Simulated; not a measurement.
## Run report: GdSc2Sb3Pd3, geometry relaxation (part 1 of 4)

- system: GdSc2Sb3Pd3 (18 atoms in the cell)
- method: DFT PBEsol, scalar-relativistic, plane waves, PAW, spin-polarised

The structure derives from a Materials Project entry. It belongs to a series of runs on one base structure; here: 2 Gd, 4 Sc on the 6 sites of Gd, cell and atoms relaxed. Figures and captions count atoms from 1; the log counts them from 0 in places.

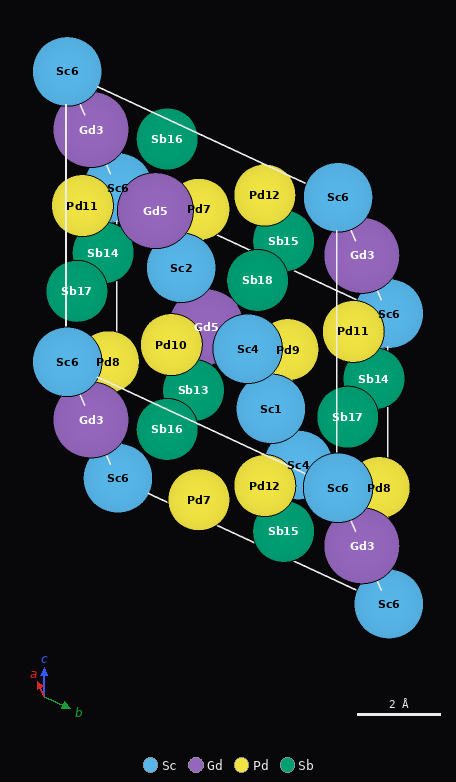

*The input geometry (spheres-only view of the cell of the calculation, seen at an oblique angle; atoms are numbered from 1 in the order of the input). An atom can appear more than once, as a periodic image.*

**The input**
```yaml
crystal:
  lattice:
    - [0.0, 0.0, -7.1164923444]
    - [0.0, -7.7412144153, 0.0]
    - [-6.7040883398, 3.8706072076, 0.0]
  atoms:
    - { symbol: Sc, position: [0.5002633789, 0.6626417658, 0.3278416222] }
    - { symbol: Sc, position: [0.5019203463, 0.3319362793, 0.6693929087] }
    - { symbol: Gd, position: [0.5005335157, 0.9984847741, 1.0014006573], spin: 7.0 }
    - { symbol: Sc, position: [0.0002215714, 0.6707161154, 0.3377532073] }
    - { symbol: Gd, position: [-0.0022492625, 0.329595158, 0.6663587345], spin: 7.0 }
    - { symbol: Sc, position: [0.0041883612, 1.0052127384, 1.0025349999] }
    - { symbol: Pd, position: [0.1753658677, 0.336126849, 0.0032948486] }
    - { symbol: Pd, position: [0.1772707532, 0.00228458, 0.3329418863] }
    - { symbol: Pd, position: [0.1768770034, 0.6649518055, 0.6620910173] }
    - { symbol: Pd, position: [0.6771240631, 0.3284788214, 0.3331313524] }
    - { symbol: Pd, position: [0.6793105647, 0.0006260784, 0.668813179] }
    - { symbol: Pd, position: [0.6696748591, 0.6721532227, -0.0003468716] }
    - { symbol: Sb, position: [0.2788565468, 0.3356480877, 0.3380901378] }
    - { symbol: Sb, position: [0.2714484037, 0.000677331, 0.6695021406] }
    - { symbol: Sb, position: [0.2728099108, 0.6672529757, -0.0013445299] }
    - { symbol: Sb, position: [0.7732500352, 0.3310574337, 0.0036799843] }
    - { symbol: Sb, position: [0.7742666358, -0.0020626152, 0.3345301969] }
    - { symbol: Sb, position: [0.7709904142, 0.6645746822, 0.6620589697] }
basis:
  ecutwfc: 420
kpoints:
  mp_grid: { grid: [4, 3, 3] }
hamiltonian:
  xc: pbesol
scf:
  occupations: { method: gaussian, width: 0.05 }
  lower_state_search: "off"
output:
  forces: true
  stress: true
  eigenvalues: true
  populations: true
  hubbard: { sites: [{ species: Gd, l: f }] }
  write_density: true
  write_potential: true
  elf: true
  volumetric_format: npy
magnetization:
  spin_polarized: true
relax:
  adjacent_minimum: "off"
  f_tol: 0.03
  max_steps: 45
  cell: { stress_tol: 0.2 }
```

Launched with:
```bash
dft run input.yaml --threads 8 --pin off --max-ram 14336MiB --backend cpu --events-out ev --progress --plain --runs-dir out
```

**Log**
```
Gd: projections on atomic orbitals take those of the free atom [Kr 4d10] 4f7 5s2 5p6 5d1 6s2, of charge +0.00 (hamiltonian.pseudopotentials.projection_atoms); the dataset's partial waves leave at most 2.5e-4 of an orbital's norm unspanned inside its sphere
Engine: dft, aarch64-unknown-linux-gnu
Pseudopotentials: kind: paw
Pseudopotential: Sc, paw, valence charge 11, recommended cutoff 420 eV (normal), Sc.paw
Pseudopotential: Gd, paw, valence charge 18, recommended cutoff 420 eV (normal), Gd.paw
Pseudopotential: Pd, paw, valence charge 18, recommended cutoff 420 eV (normal), Pd.paw
Pseudopotential: Sb, paw, valence charge 15, recommended cutoff 420 eV (normal), Sb.paw
Functional definition: PBEsol
  exchange = pbesol_x
  correlation = pbesol_c
Crystal: 18 atoms, lattice volume = 369.330 Å³
Basis set: ecut = 420 eV, 7253 PW (Γ), exchange–correlation on 96×108×108 points (8 copies of the dense FFT grid, shifted against one another)
Bands: 176, of which v1, the nominal top of the filled ones, is band 139 counted from 1 (138 counted from 0)
Symmetry: 1 space group operations
Space group: P1 (ITA 1), of the structure as read, at distance tolerance 7.2e-5 Å
Magnetic group: BNS 1.1 (UNI 1), of the structure as read, at distance tolerance 7.2e-5 Å
k-points: 19 of 36 (time reversal used)
Non-local potential: Sc, projectors of the file, l = 0: 3, l = 1: 2, l = 2: 3, l = 3: 1
Non-local potential: Gd, projectors of the file, l = 0: 3, l = 1: 2, l = 2: 2, l = 3: 3
Non-local potential: Pd, projectors of the file, l = 0: 2, l = 1: 2, l = 2: 2, l = 3: 1
Non-local potential: Sb, projectors of the file, l = 0: 2, l = 1: 2, l = 2: 2, l = 3: 2
PAW form: soft (Blöchl's): semilocal exchange-correlation on the pseudo side does not see the compensation charge
PAW frozen core: Sc, regenerated for the run's functional, and the local potential with it (the file was generated under x = pbe(κ = 0.804, μ = 0.2195149727645171), c = pbe(β = 0.06672455060314922))
PAW frozen core: Gd, regenerated for the run's functional, and the local potential with it (the file was generated under x = pbe(κ = 0.804, μ = 0.2195149727645171), c = pbe(β = 0.06672455060314922))
PAW frozen core: Pd, regenerated for the run's functional, and the local potential with it (the file was generated under x = pbe(κ = 0.804, μ = 0.2195149727645171), c = pbe(β = 0.06672455060314922))
PAW frozen core: Sb, regenerated for the run's functional, and the local potential with it (the file was generated under x = pbe(κ = 0.804, μ = 0.2195149727645171), c = pbe(β = 0.06672455060314922))
PAW one-centre angular grid: Sc, 590 points (default); XC on 64 Gauss nodes
PAW one-centre angular grid: Gd, 590 points (default); XC on 64 Gauss nodes
PAW one-centre angular grid: Pd, 590 points (default); XC on 64 Gauss nodes
PAW one-centre angular grid: Sb, 590 points (default); XC on 64 Gauss nodes
Initial density: superposition of atomic densities (chi_scale 0.1, normalization cell, long waves kept (reshape's long-wave potential 0.01 eV rms))
Starting moments: Σ|m| = 14 μB on 2 of 18 sites
Initial wavefunctions: pseudopotential atomic-orbital guess
Functional: x = pbesol(κ = 0.804, μ = 0.12345679012345678), c = pbesol(β = 0.046)
SCF iter   1: F=—  HF=-106891.697951 eV  |F-HF|=—  |Δ(HF+E_count)|=         —  Δρ=3.81e-1 (↑2.05e-1 ↓3.81e-1)  dr2=1.88e3  dr2_m=5.03e1  M=1.233 μB ∫|m|=2.755 μB  β_m=0.02  ethr=3.10e-3  ⟨swp⟩=6.0  Hψ=23640  notcnv=0  defer=1
Mixer restart at iter 1: flushing history
preconditioner: auto → Kerker (q_TF=auto, 2.602 Å⁻¹)  [metal: Δε(μ)=0.004 eV  Ē_g=6.213 eV  σ=0.050 eV  W_gap=0.05  n_scr=106 (ndim 8)  ℏωp=21.9 eV  f_vac=0.000  D(μ)=16.13/eV (n_scr^D=144)]
spin=Collinear: Kerker preconditioning applied to the charge; magnetization (m = ρ↑ − ρ↓) channel mixes plain (no charge-response kernel on spin).
SCF iter   2: F=—  HF=-106855.075849 eV  |F-HF|=—  |Δ(HF+E_count)|=    3.66e1  Δρ=3.44e-1 (↑1.83e-1 ↓3.44e-1)  dr2=1.53e3  dr2_m=4.17e1  M=1.567 μB ∫|m|=2.793 μB  β_m=0.03  ethr=3.10e-3  ⟨swp⟩=2.1  Hψ=10653  notcnv=0  defer=1021
Mixer restart at iter 2: flushing history
SCF iter   3: F=—  HF=-106834.786700 eV  |F-HF|=—  |Δ(HF+E_count)|=    2.03e1  Δρ=1.51e-1 (↑1.41e-1 ↓1.51e-1)  dr2=3.10e2  dr2_m=3.14e1  M=13.569 μB ∫|m|=14.642 μB  β_m=0.45  ethr=3.10e-3  ⟨swp⟩=3.1  Hψ=10052  notcnv=0  defer=898
Mixer restart at iter 3: flushing history
SCF iter   4: F=—  HF=-106812.406821 eV  |F-HF|=—  |Δ(HF+E_count)|=    2.24e1  Δρ=9.55e-2 (↑7.40e-2 ↓9.55e-2)  dr2=7.05e1  dr2_m=1.46e1  M=13.846 μB ∫|m|=14.784 μB  β_m=0.20  ethr=3.10e-3  ⟨swp⟩=2.9  Hψ=13303  notcnv=0  defer=942
Mixer restart at iter 4: flushing history
SCF iter   5: F=—  HF=-106809.015536 eV  |F-HF|=—  |Δ(HF+E_count)|=    3.39e0  Δρ=7.81e-2 (↑6.03e-2 ↓7.81e-2)  dr2=4.84e1  dr2_m=9.54e0  M=13.730 μB ∫|m|=14.628 μB  β_m=0.36  ethr=3.10e-3  ⟨swp⟩=2.1  Hψ=6620  notcnv=0  defer=940
Mixer restart at iter 5: flushing history
SCF iter   6: F=—  HF=-106805.269737 eV  |F-HF|=—  |Δ(HF+E_count)|=    3.75e0  Δρ=5.44e-2 (↑4.15e-2 ↓5.44e-2)  dr2=2.57e1  dr2_m=4.28e0  M=13.670 μB ∫|m|=14.434 μB  β_m=0.67  ethr=3.10e-3  ⟨swp⟩=2.3  Hψ=8189  notcnv=0  defer=962
Mixer restart at iter 6: flushing history
SCF iter   7: F=—  HF=-106802.746595 eV  |F-HF|=—  |Δ(HF+E_count)|=    2.52e0  Δρ=2.80e-2 (↑2.01e-2 ↓2.80e-2)  dr2=8.47e0  dr2_m=7.24e-1  M=13.667 μB ∫|m|=14.285 μB  β_m=1.00  ethr=3.10e-3  ⟨swp⟩=2.4  Hψ=8395  notcnv=0  defer=966
SCF iter   8: F=—  HF=-106803.796415 eV  |F-HF|=—  |Δ(HF+E_count)|=    1.05e0  Δρ=1.24e-2 (↑9.26e-3 ↓1.24e-2)  dr2=1.37e0  dr2_m=6.20e-2  M=13.698 μB ∫|m|=14.316 μB  β_m=0.30  ethr=3.05e-3  ⟨swp⟩=2.2  Hψ=8801  notcnv=0  defer=967
Mixer restart at iter 8: flushing history
spin-set hold released at iteration 8 (site moments contracting): the magnetisation degrees of freedom join the quasi-Newton model from the next iteration; the mixer history was flushed
SCF iter   9: F=—  HF=-106805.995819 eV  |F-HF|=—  |Δ(HF+E_count)|=    2.20e0  Δρ=1.09e-2 (↑6.82e-3 ↓1.09e-2)  dr2=7.38e-1  dr2_m=6.91e-2  M=13.805 μB ∫|m|=14.400 μB  β_m=0.65  ethr=4.94e-4  ⟨swp⟩=2.1  Hψ=11313  notcnv=0  defer=965
SCF iter  10: F=—  HF=-106808.207651 eV  |F-HF|=—  |Δ(HF+E_count)|=    2.21e0  Δρ=8.36e-3 (↑1.90e-3 ↓8.36e-3)  dr2=4.20e-1  dr2_m=4.76e-2  M=13.744 μB ∫|m|=14.306 μB  β_m=0.57  ethr=2.65e-4  ⟨swp⟩=3.6  Hψ=11829  notcnv=0  defer=965
SCF iter  11: F=—  HF=-106808.175831 eV  |F-HF|=—  |Δ(HF+E_count)|=   3.18e-2  Δρ=3.36e-3 (↑1.74e-3 ↓3.36e-3)  dr2=1.12e-1  dr2_m=2.89e-3  M=14.002 μB ∫|m|=14.489 μB  β_m=0.52  ethr=1.51e-4  ⟨swp⟩=4.1  Hψ=15698  notcnv=0  defer=935
SCF iter  12: F=—  HF=-106808.153316 eV  |F-HF|=—  |Δ(HF+E_count)|=   2.25e-2  Δρ=2.06e-3 (↑8.01e-4 ↓2.06e-3)  dr2=3.36e-2  dr2_m=1.96e-3  M=13.986 μB ∫|m|=14.468 μB  β_m=0.65  ethr=4.03e-5  ⟨swp⟩=3.7  Hψ=12242  notcnv=0  defer=923
SCF iter  13: F=—  HF=-106808.147066 eV  |F-HF|=—  |Δ(HF+E_count)|=   6.25e-3  Δρ=8.65e-4 (↑2.84e-4 ↓8.65e-4)  dr2=5.88e-3  dr2_m=4.48e-4  M=13.949 μB ∫|m|=14.436 μB  β_m=0.80  ethr=1.21e-5  ⟨swp⟩=2.6  Hψ=11272  notcnv=0  defer=922
SCF iter  14: F=—  HF=-106808.147094 eV  |F-HF|=—  |Δ(HF+E_count)|=   2.87e-5  Δρ=4.56e-4 (↑2.57e-4 ↓4.56e-4)  dr2=2.26e-3  dr2_m=5.13e-5  M=13.957 μB ∫|m|=14.438 μB  β_m=0.68  ethr=2.11e-6  ⟨swp⟩=2.5  Hψ=10679  notcnv=0  defer=926
SCF iter  15: F=—  HF=-106808.146455 eV  |F-HF|=—  |Δ(HF+E_count)|=   6.39e-4  Δρ=3.02e-4 (↑1.30e-4 ↓3.02e-4)  dr2=9.19e-4  dr2_m=3.84e-5  M=13.933 μB ∫|m|=14.420 μB  β_m=0.65  ethr=8.14e-7  ⟨swp⟩=2.4  Hψ=10433  notcnv=0  defer=926
SCF iter  16: F=—  HF=-106808.146362 eV  |F-HF|=—  |Δ(HF+E_count)|=   9.39e-5  Δρ=1.59e-4 (↑8.16e-5 ↓1.59e-4)  dr2=2.74e-4  dr2_m=1.20e-5  M=13.937 μB ∫|m|=14.423 μB  β_m=0.65  ethr=3.31e-7  ⟨swp⟩=2.0  Hψ=8295  notcnv=0  defer=927
SCF iter  17: F=—  HF=-106808.146340 eV  |F-HF|=—  |Δ(HF+E_count)|=   2.15e-5  Δρ=9.55e-5 (↑2.52e-5 ↓9.55e-5)  dr2=7.31e-5  dr2_m=5.80e-6  M=13.939 μB ∫|m|=14.423 μB  β_m=0.76  ethr=9.87e-8  ⟨swp⟩=2.0  Hψ=6737  notcnv=0  defer=927
SCF iter  18: F=—  HF=-106808.146385 eV  |F-HF|=—  |Δ(HF+E_count)|=   4.51e-5  Δρ=1.71e-5 (↑9.66e-6 ↓1.71e-5)  dr2=4.58e-6  dr2_m=1.01e-7  M=13.940 μB ∫|m|=14.424 μB  β_m=0.87  ethr=2.63e-8  ⟨swp⟩=2.0  Hψ=9723  notcnv=0  defer=925
SCF iter  19: F=—  HF=-106808.146385 eV  |F-HF|=—  |Δ(HF+E_count)|=   3.88e-7  Δρ=1.33e-5 (↑7.04e-6 ↓1.33e-5)  dr2=2.12e-6  dr2_m=7.37e-8  M=13.941 μB ∫|m|=14.424 μB  β_m=0.80  ethr=1.65e-9  ⟨swp⟩=2.0  Hψ=10079  notcnv=0  defer=925
SCF iter  20: F=—  HF=-106808.146385 eV  |F-HF|=—  |Δ(HF+E_count)|=   1.99e-7  Δρ=6.21e-6 (↑3.40e-6 ↓6.21e-6)  dr2=4.09e-7  dr2_m=1.28e-8  M=13.941 μB ∫|m|=14.424 μB  β_m=0.83  ethr=7.62e-10  ⟨swp⟩=2.0  Hψ=10103  notcnv=0  defer=925
SCF iter  21: F=—  HF=-106808.146385 eV  |F-HF|=—  |Δ(HF+E_count)|=   3.16e-8  Δρ=3.64e-6 (↑1.98e-6 ↓3.64e-6)  dr2=1.51e-7  dr2_m=5.56e-9  M=13.941 μB ∫|m|=14.424 μB  β_m=0.72  ethr=1.47e-10  ⟨swp⟩=2.0  Hψ=9975  notcnv=0  defer=925
SCF iter  22: F=-106808.146385 eV  HF=-106808.146385 eV  |F-HF|=3.18e-8  |Δ(HF+E_count)|=   2.80e-8  Δρ=1.29e-6 (↑1.23e-6 ↓1.29e-6)  dr2=3.50e-8  dr2_m=5.00e-10  M=13.941 μB ∫|m|=14.424 μB  ethr=3.60e-11  ⟨swp⟩=15.6  Hψ=51046  notcnv=0
SCF 1 converged in 22 iterations: F = -106808.146385 eV  dr2 = 3.50e-8
  greatest PAW one-centre occupation: 0.999 electrons in one spin orbital (limit 2), on the Pd atom at site 9 (counted from 0), in its partial waves of l = 0
relax step   1: F+E_penalty+E_count = -106808.14638453 eV  Δ(F+E_penalty+E_count) = +0.000e0 eV  max|allowed force component| = 7.652e-1 eV/Å  Δτ_max = 0.0000 Å  P = -0.093 GPa  Ω = 369.330 Å³  (22 SCF iters, dr2 threshold 1.00e-7 eV, accepted)
Crystal: 18 atoms, lattice volume = 366.863 Å³
Basis set: ecut = 420 eV, 7215 PW (Γ), exchange–correlation on 96×108×108 points (8 copies of the dense FFT grid, shifted against one another)
Initial density: handed on by an earlier stage of this run
Starting moments: Σ|m| = 14 μB on 2 of 18 sites; this step starts from the density that it was given
Initial wavefunctions: those handed on with the density
iter 1 solved again at ethr=4.94e-4 eV; its pass at ethr=3.10e-3 eV (dr2=1.37e0 eV) is discarded
SCF iter   1: F=—  HF=-106808.281574 eV  |F-HF|=—  |Δ(HF+E_count)|=         —  Δρ=2.18e-2 (↑1.91e-2 ↓2.18e-2)  dr2=1.38e0  dr2_m=1.14e0  M=13.885 μB ∫|m|=14.479 μB  β_m=0.30  ethr=4.94e-4  ⟨swp⟩=2.1  Hψ=30596  notcnv=0
preconditioner: auto → Kerker (q_TF=auto, 2.605 Å⁻¹)  [metal: Δε(μ)=0.009 eV  Ē_g=6.744 eV  σ=0.050 eV  W_gap=0.10  n_scr=106 (ndim 8)  ℏωp=21.9 eV  f_vac=0.000  D(μ)=5.81/eV (n_scr^D=26)]
spin=Collinear: Kerker preconditioning applied to the charge; magnetization (m = ρ↑ − ρ↓) channel mixes plain (no charge-response kernel on spin).
SCF iter   2: F=—  HF=-106808.264307 eV  |F-HF|=—  |Δ(HF+E_count)|=   1.73e-2  Δρ=1.56e-2 (↑1.37e-2 ↓1.56e-2)  dr2=5.97e-1  dr2_m=5.97e-1  M=13.855 μB ∫|m|=14.460 μB  β_m=0.63  ethr=4.94e-4  ⟨swp⟩=2.0  Hψ=12312  notcnv=0
SCF iter   3: F=—  HF=-106808.308648 eV  |F-HF|=—  |Δ(HF+E_count)|=   4.43e-2  Δρ=3.64e-3 (↑3.22e-3 ↓3.64e-3)  dr2=1.80e-1  dr2_m=1.15e-2  M=13.884 μB ∫|m|=14.492 μB  β_m=0.57  ethr=2.15e-4  ⟨swp⟩=3.0  Hψ=12808  notcnv=0
SCF iter   4: F=—  HF=-106808.286287 eV  |F-HF|=—  |Δ(HF+E_count)|=   2.24e-2  Δρ=1.47e-3 (↑7.27e-4 ↓1.47e-3)  dr2=1.63e-2  dr2_m=1.06e-3  M=13.802 μB ∫|m|=14.425 μB  β_m=0.60  ethr=6.46e-5  ⟨swp⟩=2.1  Hψ=12338  notcnv=0  defer=82
SCF iter   5: F=—  HF=-106808.285441 eV  |F-HF|=—  |Δ(HF+E_count)|=   8.46e-4  Δρ=9.03e-4 (↑5.18e-4 ↓9.03e-4)  dr2=1.15e-2  dr2_m=2.43e-4  M=13.854 μB ∫|m|=14.471 μB  β_m=0.55  ethr=5.87e-6  ⟨swp⟩=2.0  Hψ=11609  notcnv=0  defer=97
SCF iter   6: F=—  HF=-106808.283493 eV  |F-HF|=—  |Δ(HF+E_count)|=   1.95e-3  Δρ=3.12e-4 (↑1.92e-4 ↓3.12e-4)  dr2=2.09e-3  dr2_m=2.94e-5  M=13.836 μB ∫|m|=14.458 μB  β_m=0.67  ethr=4.13e-6  ⟨swp⟩=2.0  Hψ=7461  notcnv=0  defer=98
SCF iter   7: F=—  HF=-106808.283186 eV  |F-HF|=—  |Δ(HF+E_count)|=   3.08e-4  Δρ=2.63e-4 (↑9.84e-5 ↓2.63e-4)  dr2=7.84e-4  dr2_m=3.21e-5  M=13.827 μB ∫|m|=14.452 μB  β_m=0.55  ethr=7.51e-7  ⟨swp⟩=2.0  Hψ=8989  notcnv=0  defer=98
SCF iter   8: F=—  HF=-106808.283111 eV  |F-HF|=—  |Δ(HF+E_count)|=   7.46e-5  Δρ=9.26e-5 (↑5.55e-5 ↓9.26e-5)  dr2=1.54e-4  dr2_m=3.57e-6  M=13.828 μB ∫|m|=14.452 μB  β_m=0.53  ethr=2.82e-7  ⟨swp⟩=2.0  Hψ=9760  notcnv=0  defer=92
SCF iter   9: F=—  HF=-106808.283082 eV  |F-HF|=—  |Δ(HF+E_count)|=   2.94e-5  Δρ=2.75e-5 (↑2.25e-5 ↓2.75e-5)  dr2=2.18e-5  dr2_m=1.63e-7  M=13.827 μB ∫|m|=14.453 μB  β_m=0.69  ethr=5.53e-8  ⟨swp⟩=2.0  Hψ=7634  notcnv=0  defer=92
SCF iter  10: F=—  HF=-106808.283079 eV  |F-HF|=—  |Δ(HF+E_count)|=   2.73e-6  Δρ=1.46e-5 (↑1.35e-5 ↓1.46e-5)  dr2=4.66e-6  dr2_m=2.16e-8  M=13.827 μB ∫|m|=14.453 μB  β_m=0.81  ethr=7.84e-9  ⟨swp⟩=2.0  Hψ=9626  notcnv=0  defer=98
SCF iter  11: F=—  HF=-106808.283079 eV  |F-HF|=—  |Δ(HF+E_count)|=   2.98e-7  Δρ=1.16e-5 (↑9.33e-6 ↓1.16e-5)  dr2=2.30e-6  dr2_m=2.81e-8  M=13.827 μB ∫|m|=14.452 μB  β_m=0.72  ethr=6.47e-10  ⟨swp⟩=13.1  Hψ=54516  notcnv=0
iter 12 did not close the SCF: its close was put off until two iterations running show no level that it waits for move by more than its bar (scf_convergence_deferred on its scf_iter line)
SCF iter  12: F=-106808.283078 eV  HF=-106808.283078 eV  |F-HF|=3.17e-7  |Δ(HF+E_count)|=   3.05e-7  Δρ=5.95e-6 (↑2.82e-6 ↓5.95e-6)  dr2=3.91e-7  dr2_m=1.54e-8  M=13.827 μB ∫|m|=14.452 μB  β_m=0.86  ethr=6.47e-10  ⟨swp⟩=8.9  Hψ=46158  notcnv=0
SCF iter  13: F=-106808.283078 eV  HF=-106808.283078 eV  |F-HF|=8.01e-8  |Δ(HF+E_count)|=   3.52e-8  Δρ=1.81e-6 (↑1.65e-6 ↓1.81e-6)  dr2=8.92e-8  dr2_m=1.94e-10  M=13.827 μB ∫|m|=14.452 μB  ethr=1.41e-10  ⟨swp⟩=6.6  Hψ=42761  notcnv=0
SCF 2 converged in 13 iterations: F = -106808.283078 eV  dr2 = 8.92e-8
[... from here on the iterations of each SCF are left out, up to the last one ...]
relax step   2: F+E_penalty+E_count = -106808.28307809 eV  Δ(F+E_penalty+E_count) = -1.367e-1 eV  max|allowed force component| = 7.375e-1 eV/Å  Δτ_max = 0.1690 Å  P = +0.848 GPa  Ω = 366.863 Å³  energy of the carried Pulay correction = +6.805e-4 eV  (13 SCF iters, dr2 threshold 1.80e-6 eV, accepted)
[... from here on the SCF iterations and repeated set-up lines of each step are left out, up to the last step ...]
SCF 3 converged in 14 iterations: F = -106808.449025 eV  dr2 = 1.32e-8
relax step   3: F+E_penalty+E_count = -106808.44902512 eV  Δ(F+E_penalty+E_count) = -1.659e-1 eV  max|allowed force component| = 9.981e-2 eV/Å  Δτ_max = 0.0896 Å  P = +0.144 GPa  Ω = 371.590 Å³  energy of the carried Pulay correction = -6.194e-4 eV  (14 SCF iters, dr2 threshold 1.80e-6 eV, accepted)
SCF 4 converged in 9 iterations: F = -106808.471062 eV  dr2 = 3.39e-7
relax step   4: F+E_penalty+E_count = -106808.47106185 eV  Δ(F+E_penalty+E_count) = -2.204e-2 eV  max|allowed force component| = 4.935e-2 eV/Å  Δτ_max = 0.0276 Å  P = -0.099 GPa  Ω = 370.636 Å³  energy of the carried Pulay correction = -3.583e-4 eV  (9 SCF iters, dr2 threshold 6.96e-7 eV, accepted)
SCF 5 converged in 9 iterations: F = -106808.471840 eV  dr2 = 2.48e-8
relax step   5: F+E_penalty+E_count = -106808.47183963 eV  Δ(F+E_penalty+E_count) = -7.778e-4 eV  max|allowed force component| = 3.079e-3 eV/Å  Δτ_max = 0.0068 Å  P = +0.004 GPa  Ω = 370.265 Å³  energy of the carried Pulay correction = -2.568e-4 eV  (9 SCF iters, dr2 threshold 1.52e-7 eV, accepted)
Initial wavefunctions: pseudopotential atomic-orbital guess (no wavefunctions were taken with the density)
iter 1 solved again at ethr=4.28e-8 eV; its pass at ethr=3.10e-3 eV (dr2=1.19e-4 eV) is discarded
SCF iter   1: F=—  HF=-106808.472076 eV  |F-HF|=—  |Δ(HF+E_count)|=         —  Δρ=2.05e-5 (↑2.04e-5 ↓2.05e-5)  dr2=1.59e-7  dr2_m=3.69e-9  M=13.781 μB ∫|m|=14.452 μB  β_m=0.30  ethr=4.28e-8  ⟨swp⟩=4.0  Hψ=45807  notcnv=0
preconditioner: auto → Kerker (q_TF=auto, 2.601 Å⁻¹)  [metal: Δε(μ)=0.038 eV  Ē_g=6.790 eV  σ=0.050 eV  W_gap=0.37  n_scr=106 (ndim 8)  ℏωp=21.8 eV  f_vac=0.000  D(μ)=4.64/eV (n_scr^D=20)]
spin=Collinear: Kerker preconditioning applied to the charge; magnetization (m = ρ↑ − ρ↓) channel mixes plain (no charge-response kernel on spin).
SCF iter   2: F=—  HF=-106808.472140 eV  |F-HF|=—  |Δ(HF+E_count)|=   6.31e-5  Δρ=1.44e-5 (↑1.44e-5 ↓1.44e-5)  dr2=7.69e-8  dr2_m=1.76e-9  M=13.781 μB ∫|m|=14.452 μB  β_m=0.57  ethr=5.72e-11  ⟨swp⟩=2.4  Hψ=12325  notcnv=0
SCF iter   3: F=—  HF=-106808.472143 eV  |F-HF|=—  |Δ(HF+E_count)|=   3.96e-6  Δρ=3.71e-6 (↑2.93e-6 ↓3.71e-6)  dr2=4.78e-8  dr2_m=2.62e-9  M=13.781 μB ∫|m|=14.452 μB  β_m=0.46  ethr=2.76e-11  ⟨swp⟩=2.0  Hψ=8374  notcnv=0
SCF iter   4: F=-106808.472144 eV  HF=-106808.472144 eV  |F-HF|=1.51e-9  |Δ(HF+E_count)|=   1.50e-7  Δρ=3.34e-7 (↑2.34e-7 ↓3.34e-7)  dr2=2.03e-9  dr2_m=2.71e-11  M=13.781 μB ∫|m|=14.452 μB  ethr=1.04e-12  ⟨swp⟩=7.5  Hψ=41701  notcnv=0
SCF 6 converged in 4 iterations: F = -106808.472144 eV  dr2 = 2.03e-9
relax step   6: F+E_penalty+E_count = -106808.47214363 eV  Δ(F+E_penalty+E_count) = -3.040e-4 eV  max|allowed force component| = 3.014e-3 eV/Å  Δτ_max = 0.0000 Å  P = +0.004 GPa  Ω = 370.265 Å³  stress off target by 1.02e-2 GPa  SCF on the basis re-selected at this cell (its energy is not comparable with the rows above)  (4 SCF iters)
```

Time and hardware: the PBEsol cell relaxation behind this (18 atoms in its input) took 7.1 min on 8 threads of Arm Neoverse V2, with a peak memory of 3.7 GiB. The host was shared, so the time is rough. The program was a development build.
